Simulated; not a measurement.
## Two runs on MnSe

System: MnSe (Fm-3m, 2 atoms in the cell).
Method of run 1: DFT PBE, scalar-relativistic, plane waves, PAW, spin-polarised.

The structure derives from an entry of the Crystallography Open Database. Text and figures count atoms from 1; the logs count them from 0 in places.

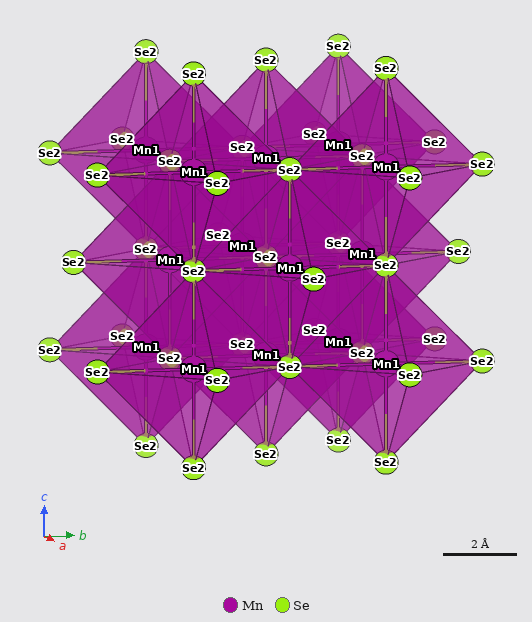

The structure as given in the input (polyhedral view of the cell 4 times as large as that of the calculation, set on its symmetry axes, seen slightly off an axis; polyhedra are completed across the faces of the cell; atoms are numbered from 1 in the order of the input). An atom can appear more than once, as a periodic image.

## Input, run 1
```yaml
crystal:
  lattice:
    - [0.0, 2.724, 2.724]
    - [2.724, 0.0, 2.724]
    - [2.724, 2.724, 0.0]
  atoms:
    - { symbol: Mn, position: [0.0, 0.0, 0.0] }
    - { symbol: Se, position: [0.5, 0.5, 0.5] }
basis:
  ecutwfc: 420
kpoints:
  mp_grid: { grid: [14, 14, 14] }
hamiltonian:
  xc: pbe
scf:
  occupations: { method: gaussian, width: 0.1 }
  lower_state_search: "off"
output:
  forces: true
  stress: true
  eigenvalues: true
magnetization:
  spin_polarized: true
  initial_magnetization: 0.0
  spin_locking: { lock_magnetization: hard }
```

Command:
```bash
dft run input.yaml --threads 1 --pin off --max-ram 2560MiB --backend cpu --events-out ev --progress --plain --runs-dir out
```

Hardware: 1 thread of Intel Xeon @ 2.80GHz (Skylake/Cascade Lake), 24 GiB of memory available, shared host.

## Output, shortened to warnings, some set-up lines, iterations and results (run 1)
```
Warning: output.stress: scf.convergence.dr2_threshold = 1e-7 eV (the SCF's general default) is looser than the 2e-10 eV advised for a printed stress (1e-10 eV for each atom of the cell: 2). What an SCF threshold leaves in a stress goes as its square root, and in the free energy as the threshold itself, and one threshold admits the most on a small cell: of the crystals measured, under no hybrid …
Basis set: ecut = 420 eV, 749 PW (Γ), exchange–correlation on 54×54×54 points (8 copies of the dense FFT grid, shifted against one another)
Symmetry: 48 space group operations
k-points: 104 of 2744
Initial density: superposition of atomic densities (chi_scale 0.1, normalization cell, long waves kept (reshape's long-wave potential 0.00 eV rms))
[...]
SCF iter   1: F=—  HF=-9375.964610 eV  |F-HF|=—  |Δ(HF+E_count)|=         —  Δρ=2.50e-1 (↑2.50e-1 ↓2.50e-1)  dr2=1.17e2  dr2_m=0.00e0  M=0.000 μB ∫|m|=0.000 μB  β_m=0.30  …
SCF iter   2: F=—  HF=-9368.833432 eV  |F-HF|=—  |Δ(HF+E_count)|=    7.13e0  Δρ=1.08e-1 (↑1.08e-1 ↓1.08e-1)  dr2=1.30e1  dr2_m=0.00e0  M=0.000 μB ∫|m|=0.000 μB  β_m=0.26  …
SCF iter   3: F=—  HF=-9366.660125 eV  |F-HF|=—  |Δ(HF+E_count)|=    2.17e0  Δρ=3.93e-2 (↑3.93e-2 ↓3.93e-2)  dr2=1.17e0  dr2_m=0.00e0  M=0.000 μB ∫|m|=0.000 μB  β_m=0.63  …
SCF iter   4: F=—  HF=-9366.712957 eV  |F-HF|=—  |Δ(HF+E_count)|=   5.28e-2  Δρ=4.45e-2 (↑4.45e-2 ↓4.45e-2)  dr2=3.67e0  dr2_m=0.00e0  M=0.000 μB ∫|m|=0.000 μB  β_m=0.63  …
SCF iter   5: F=—  HF=-9366.366007 eV  |F-HF|=—  |Δ(HF+E_count)|=   3.47e-1  Δρ=1.73e-2 (↑1.73e-2 ↓1.73e-2)  dr2=5.62e-1  dr2_m=0.00e0  M=0.000 μB ∫|m|=0.000 μB  β_m=0.73  …
SCF iter   6: F=—  HF=-9366.315128 eV  |F-HF|=—  |Δ(HF+E_count)|=   5.09e-2  Δρ=8.70e-3 (↑8.70e-3 ↓8.70e-3)  dr2=1.41e-1  dr2_m=0.00e0  M=0.000 μB ∫|m|=0.000 μB  β_m=0.87  …
SCF iter   7: F=—  HF=-9366.300070 eV  |F-HF|=—  |Δ(HF+E_count)|=   1.51e-2  Δρ=2.84e-3 (↑2.84e-3 ↓2.84e-3)  dr2=1.45e-2  dr2_m=0.00e0  M=0.000 μB ∫|m|=0.000 μB  β_m=0.79  …
SCF iter   8: F=—  HF=-9366.298538 eV  |F-HF|=—  |Δ(HF+E_count)|=   1.53e-3  Δρ=6.71e-4 (↑6.71e-4 ↓6.71e-4)  dr2=8.31e-4  dr2_m=0.00e0  M=0.000 μB ∫|m|=0.000 μB  β_m=0.75  …
SCF iter   9: F=—  HF=-9366.298447 eV  |F-HF|=—  |Δ(HF+E_count)|=   9.14e-5  Δρ=7.59e-5 (↑7.59e-5 ↓7.59e-5)  dr2=9.99e-6  dr2_m=0.00e0  M=0.000 μB ∫|m|=0.000 μB  β_m=0.70  …
SCF iter  10: F=—  HF=-9366.298444 eV  |F-HF|=—  |Δ(HF+E_count)|=   2.33e-6  Δρ=6.69e-5 (↑6.69e-5 ↓6.69e-5)  dr2=9.36e-6  dr2_m=0.00e0  M=0.000 μB ∫|m|=0.000 μB  β_m=0.70  …
SCF iter  11: F=—  HF=-9366.298443 eV  |F-HF|=—  |Δ(HF+E_count)|=   1.17e-6  Δρ=1.85e-5 (↑1.85e-5 ↓1.85e-5)  dr2=6.44e-7  dr2_m=0.00e0  M=0.000 μB ∫|m|=0.000 μB  β_m=0.85  …
SCF iter  12: F=-9366.298443 eV  HF=-9366.298443 eV  |F-HF|=1.22e-9  |Δ(HF+E_count)|=   5.89e-8  Δρ=1.53e-6 (↑1.53e-6 ↓1.53e-6)  dr2=4.78e-9  dr2_m=0.00e0  M=0.000 μB …
SCF 1 converged in 12 iterations: F = -9366.298443 eV  dr2 = 4.78e-9
SCF converged after 12 iterations
Stability checked in part: among states of this total moment the steps that led to this state did not find it unstable. No probe was made; neither looks for a lower state of another moment (fixed_total_moment; see scf.lower_state_search)
Magnetization: 0.0000 μB (15.5000 up, 15.5000 down)
Absolute magnetization: 0.0000 μB (∫|ρ↑−ρ↓|)
Spin contamination: 0.0000 ħ² per cell (⟨S²⟩ above its minimum at these occupations)
Per-site moments (μB) at R_I (Å): [(0.0, 1.1236500000000003), (0.0, 1.1236500000000003)]
Free energy (F): -9366.298443 eV
Harris-Foulkes:  -9366.298443 eV  (|F-HF|=1.22e-9)
Internal energy: -9366.239307 eV  (E = F + TS)
E sigma→0 (E₀):  -9366.268875 eV
Entropy (-TS):   -0.059136 eV (-29.568 meV/atom)
Fermi energy:    10.470236 (↑ 10.470236, ↓ 10.470236) eV
--- Per-component energies (eV) ---
  E_band       = -652.043042
  E_kinetic    = 419.602673
  E_local      = -4408.858951  (includes V_loc(G=0)·N_el)
  E_nonlocal   = -346.781902
  E_hartree    = 2005.776870
  E_xc         = -213.703274
  E_vxc        = -238.178658  (∫ρ·V_xc dr)
  E_paw        = -3216.560603  (= ΣΔE_a)
  E_vpaw       = -89.382342  (= ΣTr[D̂ρ^β])
  E_aug_tail   = -0.000547  (compensation charges beyond the density's cutoff)
  E_ewald      = -3605.713574
  E_smearing   = -0.059136  (= −TS)
  E_closure    = -0.000000  (closes the sum)
  Σ components = -9366.298443   (vs F -9366.298443, Δ=0.00e0)
--- Forces (eV/Å), atoms counted from 1 ---
  atom   1  Mn    -0.00000000    -0.00000000     0.00000000
  atom   2  Se     0.00000000    -0.00000000    -0.00000000
  max |Σ_I F_I| component: 1.43e-29 eV/Å
--- Stress (GPa, compression-positive) ---
      -18.154234      -0.000000       0.000000
        0.000000     -18.154234       0.000000
        0.000000       0.000000     -18.154234
  P = ⅓ Tr σ = -18.1542 GPa (-181.542 kbar)
```

Run 2 used a changed input.

## The two runs side by side

```csv
quantity,run 1,run 2
outcome,converged,converged
free energy per atom (eV),−4683.1492,−4683.3090
"energy per atom, smearing taken to zero (eV)",−4683.1344,−4683.3025
gap on the mesh (eV),0.00,0.00
net moment of the cell (μB),0.00,0.62
absolute moment of the cell (μB),0.00,1.51
pressure (GPa),−18.15,−13.52
largest force (eV/Å),0.000,0.000
SCF iterations,12,15
irreducible k-points,104,104
plane waves at Γ,749,749
wall time (shared host),4.6 s,12 s
```

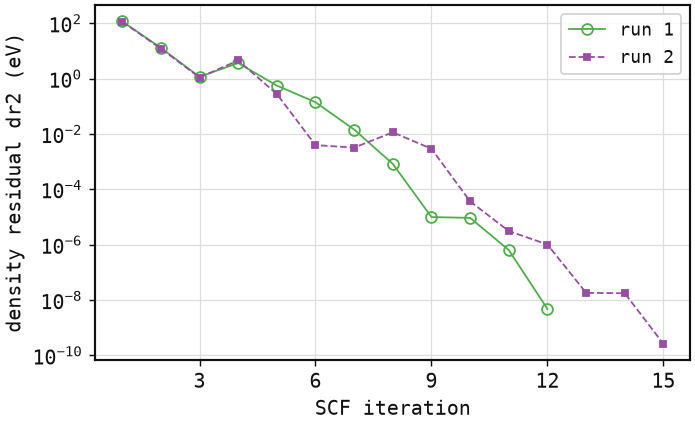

Convergence of the two runs: density residual dr2 against the SCF iteration. Run 1 takes 12 iterations in all, and run 2 takes 15.

Which change of the input explains these differences?

The change (lines with − go, lines with + come):
```diff
-  initial_magnetization: 0.0
+  initial_magnetization: 0.62
```

The total moment is fixed by the input in run 1 and run 2, so the state need not be the lowest. With the same functional and potentials, run 2 lies 159.8 meV per atom lower. The net moment of the cell goes from 0.00 to 0.62 μB. The pressure goes from −18.15 to −13.52 GPa. The SCF takes 15 iterations against 12. On the same kind of shared host run 2 took about 2.6 times as long.

## Output, shortened to warnings, some set-up lines, iterations and results (run 2)
```
Warning: output.stress: scf.convergence.dr2_threshold = 1e-7 eV (the SCF's general default) is looser than the 2e-10 eV advised for a printed stress (1e-10 eV for each atom of the cell: 2). What an SCF threshold leaves in a stress goes as its square root, and in the free energy as the threshold itself, and one threshold admits the most on a small cell: of the crystals measured, under no hybrid …
Basis set: ecut = 420 eV, 749 PW (Γ), exchange–correlation on 54×54×54 points (8 copies of the dense FFT grid, shifted against one another)
Symmetry: 48 space group operations
k-points: 104 of 2744
Initial density: superposition of atomic densities (chi_scale 0.1, normalization cell, long waves kept (reshape's long-wave potential 0.00 eV rms))
[...]
SCF iter   1: F=—  HF=-9375.904904 eV  |F-HF|=—  |Δ(HF+E_count)|=         —  Δρ=2.55e-1 (↑2.55e-1 ↓2.40e-1)  dr2=1.15e2  dr2_m=1.54e-1  M=0.620 μB ∫|m|=0.624 μB  β_m=0.30  …
SCF iter   2: F=—  HF=-9368.758325 eV  |F-HF|=—  |Δ(HF+E_count)|=    7.15e0  Δρ=1.15e-1 (↑9.84e-2 ↓1.15e-1)  dr2=1.22e1  dr2_m=1.19e-1  M=0.620 μB ∫|m|=0.622 μB  β_m=0.26  …
SCF iter   3: F=—  HF=-9366.695875 eV  |F-HF|=—  |Δ(HF+E_count)|=    2.06e0  Δρ=4.63e-2 (↑3.75e-2 ↓4.63e-2)  dr2=1.10e0  dr2_m=1.11e-1  M=0.620 μB ∫|m|=0.635 μB  β_m=0.63  …
SCF iter   4: F=—  HF=-9366.924780 eV  |F-HF|=—  |Δ(HF+E_count)|=   2.29e-1  Δρ=5.58e-2 (↑5.58e-2 ↓4.57e-2)  dr2=4.55e0  dr2_m=1.84e-2  M=0.620 μB ∫|m|=0.863 μB  β_m=0.67  …
SCF iter   5: F=—  HF=-9366.507508 eV  |F-HF|=—  |Δ(HF+E_count)|=   4.17e-1  Δρ=2.10e-2 (↑2.10e-2 ↓2.04e-2)  dr2=2.79e-1  dr2_m=2.89e-2  M=0.620 μB ∫|m|=0.811 μB  β_m=0.70  …
[... 6 lines ...]
SCF iter  12: F=—  HF=-9366.618006 eV  |F-HF|=—  |Δ(HF+E_count)|=   2.90e-5  Δρ=8.56e-5 (↑4.98e-5 ↓8.56e-5)  dr2=1.02e-6  dr2_m=1.61e-6  M=0.620 μB ∫|m|=1.203 μB  β_m=0.90  …
SCF iter  13: F=—  HF=-9366.618009 eV  |F-HF|=—  |Δ(HF+E_count)|=   3.25e-6  Δρ=2.03e-5 (↑1.68e-5 ↓2.03e-5)  dr2=1.83e-8  dr2_m=1.17e-7  M=0.620 μB ∫|m|=1.203 μB  β_m=0.92  …
SCF iter  14: F=-9366.618009 eV  HF=-9366.618010 eV  |F-HF|=1.05e-8  |Δ(HF+E_count)|=   2.48e-7  Δρ=6.99e-6 (↑2.25e-6 ↓6.99e-6)  dr2=1.77e-8  dr2_m=4.91e-9  M=0.620 μB …
SCF iter  15: F=-9366.618010 eV  HF=-9366.618010 eV  |F-HF|=1.16e-10  |Δ(HF+E_count)|=   8.70e-9  Δρ=6.84e-7 (↑3.19e-7 ↓6.84e-7)  dr2=2.62e-10  dr2_m=3.65e-11  M=0.620 μB …
SCF 1 converged in 15 iterations: F = -9366.618010 eV  dr2 = 2.62e-10
SCF converged after 15 iterations
Stability checked in part: among states of this total moment the steps that led to this state did not find it unstable. No probe was made; neither looks for a lower state of another moment (fixed_total_moment; see scf.lower_state_search)
Magnetization: 0.6200 μB (15.8100 up, 15.1900 down)
Absolute magnetization: 1.5109 μB (∫|ρ↑−ρ↓|, with the PAW one-centre terms)
Spin contamination: 1.1325 ħ² per cell (⟨S²⟩ above its minimum at these occupations)
Per-site moments (μB) at R_I (Å): [(0.6512482806562951, 1.1236500000000003), (-0.015557643682089528, 1.1236500000000003)]
Free energy (F): -9366.618010 eV
Harris-Foulkes:  -9366.618010 eV  (|F-HF|=1.16e-10)
Internal energy: -9366.591992 eV  (E = F + TS)
E sigma→0 (E₀):  -9366.605001 eV
Entropy (-TS):   -0.026018 eV (-13.009 meV/atom)
Fermi energy:    10.359381 (↑ 9.875039, ↓ 10.843723) eV
--- Per-component energies (eV) ---
  E_band       = -651.340396
  E_kinetic    = 419.059514
  E_local      = -4409.907434  (includes V_loc(G=0)·N_el)
  E_nonlocal   = -345.739933
  E_hartree    = 2006.644933
  E_xc         = -213.991098
  E_vxc        = -238.488778  (∫ρ·V_xc dr)
  E_paw        = -3216.943855  (= ΣΔE_a)
  E_vpaw       = -89.553450  (= ΣTr[D̂ρ^β])
  E_aug_tail   = -0.000546  (compensation charges beyond the density's cutoff)
  E_ewald      = -3605.713574
  E_smearing   = -0.026018  (= −TS)
  E_closure    = -0.000000  (closes the sum)
  Σ components = -9366.618010   (vs F -9366.618010, Δ=0.00e0)
--- Forces (eV/Å), atoms counted from 1 ---
  atom   1  Mn    -0.00000000     0.00000000    -0.00000000
  atom   2  Se     0.00000000    -0.00000000    -0.00000000
  max |Σ_I F_I| component: 1.81e-29 eV/Å
--- Stress (GPa, compression-positive) ---
      -13.524122       0.000000      -0.000000
       -0.000000     -13.524122      -0.000000
        0.000000      -0.000000     -13.524122
  P = ⅓ Tr σ = -13.5241 GPa (-135.241 kbar)
```

For both runs: Warnings: the SCF threshold is looser than advised for the printed stress. For run 1: The cell is under a tension of 18.2 GPa at this level, so it is not at its equilibrium volume. For run 2: The cell is under a tension of 13.5 GPa at this level, so it is not at its equilibrium volume.
